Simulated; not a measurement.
Consider GdAlCu4 (amorphous cell).

Input

```
crystal:
  lattice:
    - [6.7034182273, 0.0, 0.0]
    - [0.0, 6.7034182273, 0.0]
    - [0.0, 0.0, 6.7034182273]
  atoms:
    - { symbol: Al, position: [0.0891795822, 0.0794408628, 0.5014159127] }
    - { symbol: Al, position: [0.7062741174, 0.4461326162, -0.0253592023] }
    - { symbol: Al, position: [0.3366057912, 0.0996168276, 0.8371256754] }
    - { symbol: Cu, position: [0.1958651139, 0.7909284826, 0.6817637232] }
    - { symbol: Cu, position: [0.3847228201, 0.8848365392, 0.3767977562] }
    - { symbol: Cu, position: [1.0279411994, 0.6704785195, 0.3643865842] }
    - { symbol: Cu, position: [0.2228257706, 0.4407580473, 0.6186238969] }
    - { symbol: Cu, position: [0.0098761395, 0.2766592107, 0.8597841957] }
    - { symbol: Cu, position: [0.8963193146, 0.2808852099, 0.241132581] }
    - { symbol: Cu, position: [0.213891955, 0.1593352241, 0.1730475124] }
    - { symbol: Cu, position: [0.8837321741, 0.6080968585, 0.6893980861] }
    - { symbol: Cu, position: [0.5554147403, 0.1577222013, 0.1636238884] }
    - { symbol: Cu, position: [0.6596668032, 0.5910495463, 0.3005149311] }
    - { symbol: Cu, position: [0.5346530896, 0.6814601263, 0.6612227234] }
    - { symbol: Cu, position: [0.7557530215, 0.9162714387, 0.4073216418] }
    - { symbol: Gd, position: [0.2970490276, 0.5942009932, 0.0508866418], spin: 7.63 }
    - { symbol: Gd, position: [0.8573173117, 0.9030093591, -0.0078668869], spin: 7.63 }
    - { symbol: Gd, position: [0.6461498444, 0.2676436866, 0.5728883182], spin: 7.63 }
basis:
  ecutwfc: 420
kpoints:
  mp_grid: { grid: [2, 2, 2] }
hamiltonian:
  xc: pbe
scf:
  occupations: { method: gaussian, width: 0.05 }
  lower_state_search: "off"
  n_extra_bands: 126
output:
  forces: true
  stress: true
  eigenvalues: true
  populations: true
  hubbard: { sites: [{ species: Gd, l: f }] }
  dos: { projected: true, de: 0.05 }
  bader: true
  write_density: true
  write_potential: true
  elf: true
  volumetric_format: npy
magnetization:
  spin_polarized: true
checkpoint:
  read: start.run
  write: ck
  compress: false
  write_wavefunctions: false
  write_every: 100000
```

Run with:

```sh
dft run input.yaml --threads 8 --pin off --max-ram 14336MiB --backend cpu --events-out ev --progress --plain --runs-dir out
```

Not relaxed (largest force 0.9 eV/Å); spin-polarised.

These are results of an electronic-structure code, DFT PBE, scalar-relativistic, plane waves, PAW, not measurements.

### What will maps of the valence pseudo-density, electron localisation function and spin density show?

Gd–Cu (2.71 Å): ρ is about 0.27 e/Å³ halfway; the ELF is about 0.15 at the midpoint; no shared electron pair shows on this line.
The spin density sits on Gd: +6.9 μB (×3) in one cell of 18 atoms: parallel moments (a ferromagnetic arrangement) in this solution. The cell of the calculation (18 atoms) carries 21.7 μB of net spin moment.
Bader's partition of the density gives Al +0.71 to +1.20, Cu −0.98 to −0.33 and Gd +1.23 to +1.38 e.

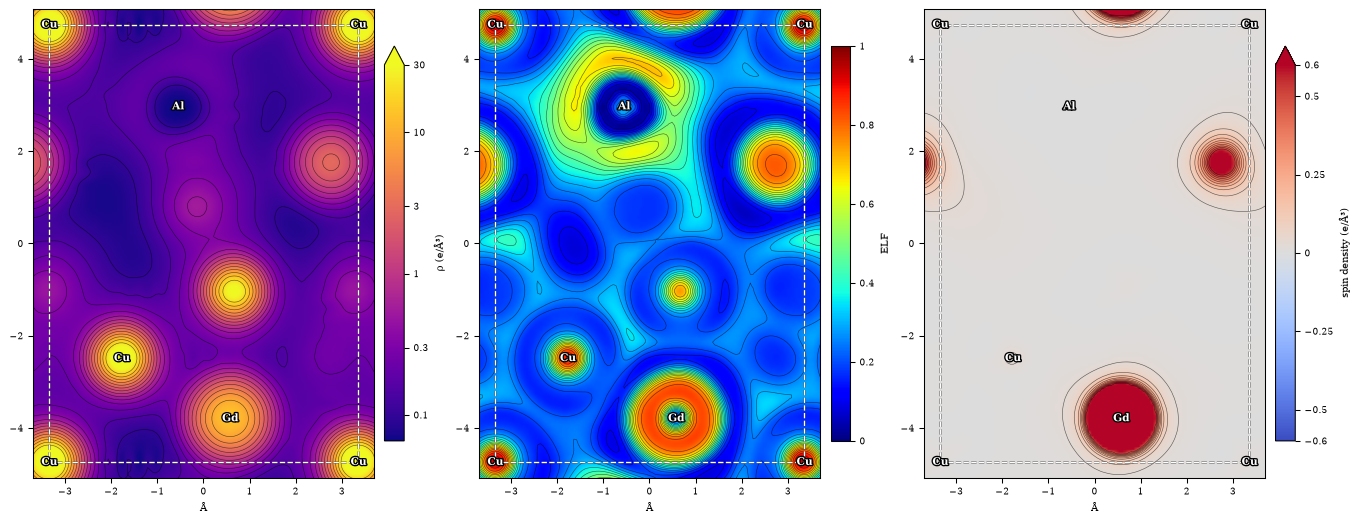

Computed valence pseudo-density, electron localisation function and spin density on the (101) plane of the calculation cell, in this order. Atoms just off the plane (Cu, 0.3 Å away and Gd, 0.7 Å away) can leave unmarked features too.

In a PAW calculation such maps are meaningful between the atoms, not at the nuclei.

Timing: the PBE single point behind this (18 atoms in its input) took 55 s of wall time on 8 threads of Arm Neoverse V1, with a peak memory of 2.8 GiB. The host was shared, and the program was a development build.
